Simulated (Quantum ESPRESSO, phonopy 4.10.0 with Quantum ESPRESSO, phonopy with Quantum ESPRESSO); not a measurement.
# KF (Carobbiite): linear response and finite displacements, part 4 of 4

Aim: phonons of KF (Carobbiite) by perturbation theory and by displaced supercells.

Quantum ESPRESSO 7.5; DFT PBE, scalar-relativistic, plane waves, GBRV ultrasoft pseudopotentials.

So far. Step 9 (Zone-centre analysis): The rule moves no optical mode by more than 0.1 cm⁻¹. Step 12 (The LO-TO splitting (1 0 0)): The field moves one mode, from 170 to 305 cm⁻¹; the others stay. The relaxed cell has a = 5.398 Å (conventional setting).

**16. From forces to phonons**

Forces over shifts give the constants, and symmetry fills in the rest; only wavevectors that fit the supercell are exact.

This step: DFT PBE, scalar-relativistic, plane waves, GBRV ultrasoft pseudopotentials (phonopy 4.10.0 with Quantum ESPRESSO 7.5).

File phonons.py:

```python
import numpy as np
from ase.io import read
from phonopy import Phonopy
from phonopy.structure.atoms import PhonopyAtoms

cell = PhonopyAtoms(symbols=['K', 'F'],
                    cell=[[-2.69908669, 0.0, 2.69908669], [0.0, 2.69908669, 2.69908669], [-2.69908669, 2.69908669, 0.0]],
                    scaled_positions=[[0.0, 0.0, 0.0], [0.5, 0.5, 0.5]])
ph = Phonopy(cell, supercell_matrix=np.diag([2, 2, 2]), primitive_matrix=np.eye(3))
ph.generate_displacements(distance=0.02)
n = len(ph.supercells_with_displacements)
print('displaced supercells:', n, 'of', len(ph.supercell), 'atoms')
forces = np.array([read(f'disp-{i + 1:03d}.out', format='espresso-out').get_forces() for i in range(n)])
ph.forces = forces - forces.mean(axis=1, keepdims=True)
ph.produce_force_constants()
ph.symmetrize_force_constants()
ph.run_mesh([2, 2, 2], is_gamma_center=True)
m = ph.get_mesh_dict()
for q, w, f in zip(m['qpoints'], m['weights'], m['frequencies']):
    print('q', np.round(q, 4), 'weight', w, 'THz', np.round(f, 3))
ph.run_mesh([15, 15, 15], is_gamma_center=True)
ph.run_thermal_properties(temperatures=[100, 300, 600, 900], cutoff_frequency=0.05)
for t, F, S, C in zip(*ph.thermal_properties.thermal_properties):
    print(f'T {t:.0f} K  F {F:.3f} kJ/mol  S {S:.3f} J/K/mol  Cv {C:.3f} J/K/mol')
```

Launch:

```bash
python phonons.py
```

The log of the run:

```text
<dir> DeprecationWarning: get_mesh_dict() is deprecated. Use the mesh property to access the Mesh result object; its qpoints, weights, frequencies, eigenvectors, and group_velocities attributes replace the dict keys.
  m = ph.get_mesh_dict()
displaced supercells: 2 of 16 atoms
q [0. 0. 0.] weight 1 THz [-0.   -0.    0.    5.11  5.11  5.11]
q [-0.5  0.   0. ] weight 4 THz [3.194 3.194 4.769 4.769 5.686 7.48 ]
q [-0.5 -0.5  0. ] weight 3 THz [2.708 2.708 4.951 5.348 5.348 5.886]
T 100 K  F 4.701 kJ/mol  S 22.538 J/K/mol  Cv 33.682 J/K/mol
T 300 K  F -5.071 kJ/mol  S 69.166 J/K/mol  Cv 47.553 J/K/mol
T 600 K  F -31.425 kJ/mol  S 102.856 J/K/mol  Cv 49.282 J/K/mol
T 900 K  F -65.490 kJ/mol  S 122.914 J/K/mol  Cv 49.613 J/K/mol
```

Read from the output:

* mean frequency: 154.8 cm⁻¹
* Debye temperature (second moment): 303 K
* logarithmic mean frequency: 145.8 cm⁻¹
* lowest mode on the q mesh (acoustic ones at the zone centre apart): 90.33 cm⁻¹
* zero-point energy per atom: 28.8 meV
* vibrational entropy at 300 K: 34.49 J/(mol atoms K)

No LO-TO term; unit eigenvectors of the mass-weighted matrix. Modes at Γ, with each element's share of the kinetic energy:

```tsv
mode	frequency (cm⁻¹)	symmetry	K %	F %
1	0.0	T1u	67	33
2	0.0	T1u	67	33
3	0.0	T1u	67	33
4	170.4	T1u	33	67
5	170.4	T1u	33	67
6	170.4	T1u	33	67
```

Frequencies (cm⁻¹) at each irreducible wavevector; negative means imaginary. Frequencies by wavevector:

```tsv
q (fractions)	star	mode 1	mode 2	mode 3	mode 4	mode 5	mode 6
0 0 0	1	0	0	0	170.4	170.4	170.4
-0.5 0 0	4	106.5	106.5	159.1	159.1	189.7	249.5
-0.5 -0.5 0	3	90.33	90.33	165.2	178.4	178.4	196.3
```

Phonopy, LO-TO term from ph.x's tensors. The phonon branches at the labelled points (cm⁻¹):

```tsv
point	branch 1	branch 2	branch 3	branch 4	branch 5	branch 6
Γ	0	0	0	170	170	305
X	90	90	165	178	178	196
U	97	139	149	169	191	194
jump to K	97	139	149	169	191	194
Γ	0	0	0	170	170	305
L	106	106	159	159	190	250
W	128	134	134	171	190	190
X	90	90	165	178	178	196
```

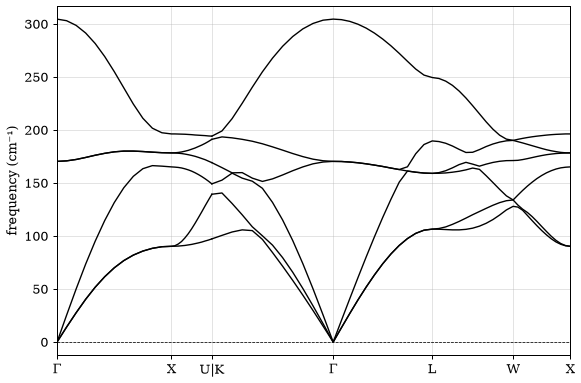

Phonon branches along the path.

The phonon density of states has structure finer than the step of the table below, so its rows give means over 25 cm⁻¹, whole bins alone (the curve runs from -10 to 323 cm⁻¹). Peaks (cm⁻¹: height): F 92.6: 0.00851, 170.0: 0.0529; K 105.1: 0.0558, 155.4: 0.0279.

Phonopy on the run's constants, 19x19x19 mesh, Gaussian sigma 2.4 cm-1. The phonon density of states by wavenumber; means over each step; values in 1/cm⁻¹/cell:

```tsv
wavenumber (cm⁻¹)	F	K
25	2.8e-4	6.1e-4
50	0.00116	0.00282
75	0.00338	0.0102
100	0.00694	0.0378
125	0.00318	0.0195
150	0.0196	0.0198
175	0.0462	0.0226
200	0.0152	0.00183
225	0.0102	9.5e-4
250	0.00838	0.00161
275	0.00420	0.00152
300	0.00127	5.7e-4
```

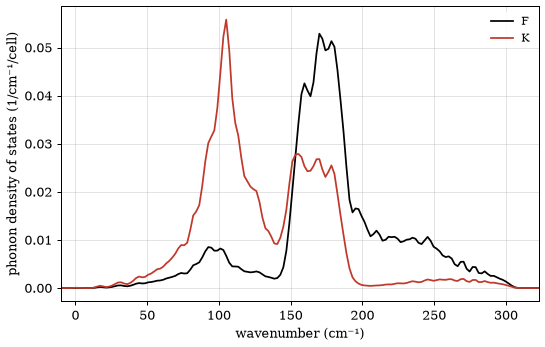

Phonon density of states, plotted against wavenumber.

Harmonic thermodynamic functions per atom, summed over the density of states scaled to three modes an atom; melting is ignored. Thermodynamic functions:

```tsv
T (K)	F_vib (meV/atom)	S (J/mol-atom/K)	C_V (J/mol-atom/K)
0	28.8	0	0
50	28.4	2.953	7.23
100	24.75	11.3	16.7
200	5.38	25.12	22.34
300	-25.79	34.49	23.73
400	-65.27	41.4	24.25
500	-111.1	46.84	24.49
600	-162	51.31	24.63
700	-217.2	55.12	24.71
800	-276.1	58.42	24.77
900	-338.2	61.34	24.8
1000	-403.1	63.96	24.83
```

The path and the densities of states were interpolated afterwards from the same force constants, with ph.x's ε∞ and Born charges for the LO-TO term.

**17. Side by side: QE ph.x and QE displaced cells**

Numbers from this step:

```
root-mean-square difference             : 0.09 cm⁻¹
largest difference                      : 0.19 cm⁻¹
root-mean-square difference on the path : 0.1 cm⁻¹
largest difference on the path          : 0.2 cm⁻¹
```

The 12 of 15 modes that differ most. Frequencies side by side:

```tsv
q (reciprocal lattice)	mode	QE ph.x (cm⁻¹)	QE displaced cells (cm⁻¹)
0 0 0	4	170.4	170.4
0 0 0	5	170.4	170.4
0 0 -0.5	3	159.2	159.1
0 0 -0.5	4	159.2	159.1
0 0 -0.5	5	189.6	189.7
0 0 -0.5	6	249.6	249.5
0 -0.5 -0.5	1	90.37	90.33
0 -0.5 -0.5	2	90.37	90.33
0 -0.5 -0.5	3	165.1	165.2
0 -0.5 -0.5	4	178.5	178.4
0 -0.5 -0.5	5	178.5	178.4
0 -0.5 -0.5	6	196.5	196.3
```

The two runs side by side. Further quantities:

```tsv
quantity	QE ph.x	QE displaced cells
CPU time (s, shared host)	230	450
```

The interpolated bands of the two lie on top of each other.

At the solved wavevectors the largest difference (acoustic modes at Γ apart) is 0.08 % of the highest mode.

**18. Results**

```yaml
space_group_after_relaxation: Fm-3m
volume_per_atom: 19.7 Å³
gap_on_the_k_mesh: 6.02 eV
highest_optical_zone_centre_mode_no_lo_to_term: 170.4 cm⁻¹
highest_mode_moved_by_the_lo_to_term: 304.6 cm⁻¹
mean_high_frequency_dielectric_constant: 1.96
largest_born_charge_in_size_third_of_the_trace: 1.13 e
mean_static_dielectric_constant: 6.26
q_mesh: 2×2×2
lowest_mode_on_the_q_mesh_acoustic_ones_at_the_zone_centre_apart: 90.4 cm⁻¹
zero_point_energy_per_atom: 28.8 meV
heat_capacity_at_300_k: 23.7 J/(mol atoms K)
vibrational_entropy_at_300_k: 34.4 J/(mol atoms K)
imaginary_modes_on_the_q_mesh: none
```

**Reading.** QE ph.x and QE displaced cells agree to 0.19 cm⁻¹ (0.08 % of the highest mode compared) on all solved modes but the acoustic ones at Γ, without the LO-TO term. KF (Carobbiite) is dynamically stable on the 2×2×2 mesh; its spectrum reaches 305 cm⁻¹. At the PBE level the optical modes of KF (Carobbiite) at the zone centre (no LO-TO term) lie at 170 cm⁻¹. Along the directions run, the highest mode that the macroscopic field moves lies at 305 cm⁻¹. Lattice motion raises the mean dielectric constant from 1.960 to 6.260. The Born charge of F is -1.132 e against a formal charge of -1, somewhat above it. The Lyddane-Sachs-Teller relation holds: (ωLO/ωTO)² is 3.19 and ε₀/ε∞ is 3.19. These are harmonic frequencies at zero temperature: anharmonic shifts and linewidths and thermal expansion are left out. The q mesh stands for a supercell only 7.6 Å across, so branches between the solved wavevectors are rough.

Measured cost of this study's runs, whether or not they are used above (PBE, KF, cutoff 45 Ry), on shared hosts:

| program | run | atoms | k-mesh | q-mesh | supercell | hardware | runs | wall time |
| --- | --- | --- | --- | --- | --- | --- | --- | --- |
| Quantum ESPRESSO's pw.x | SCF | 2 | 6×6×6 | – | – | 2 MPI ranks of Arm Neoverse V2 | 2 | 2.8 to 3.5 s each |
| Quantum ESPRESSO's pw.x | cell relaxation | 2 | 6×6×6 | – | – | 2 MPI ranks of Arm Neoverse V2 | 1 | 18 s |
| Quantum ESPRESSO's ph.x | phonons by linear response | 2 | 6×6×6 | 2×2×2 | – | 2 MPI ranks of Arm Neoverse V2 | 1 | 1.8 min |
| Quantum ESPRESSO's q2r.x | real-space force constants | 2 | 6×6×6 | 2×2×2 | – | 1 thread of Arm Neoverse V2 | 1 | 0.48 s |
| Quantum ESPRESSO's matdyn.x | phonon dispersion | 2 | 6×6×6 | 2×2×2 | – | 1 thread of Arm Neoverse V2 | 2 | 0.51 to 0.53 s each |
| Quantum ESPRESSO's matdyn.x | phonon density of states | 2 | 6×6×6 | 2×2×2 | – | 1 thread of Arm Neoverse V2 | 1 | 2.2 s |
| Quantum ESPRESSO's dynmat.x | zone-centre modes, IR and Raman | 2 | 6×6×6 | – | – | 1 thread of Arm Neoverse V2 | 3 | 0.47 s each |
| Quantum ESPRESSO's pw.x | SCF | 16 in the unit cell | 3×3×3 | – | 2×2×2 | 1 thread of Arm Neoverse V2 | 2 | 3.6 to 3.9 min each |

Each time is that of one step. Some steps read the files of earlier runs, which need not all be listed here.

[Host names and launcher messages were left out of these logs when they were recorded.]

[Logs are printed without paths, hosts, clocks, repeated set-up lines and the standing remarks that a program may print on its own settings, such as how far it seeks lower states.]

[Hosts, paths, dates, database ids (printed as entryN), source tags and the programs' standing remarks are cut or masked in the printed files.]
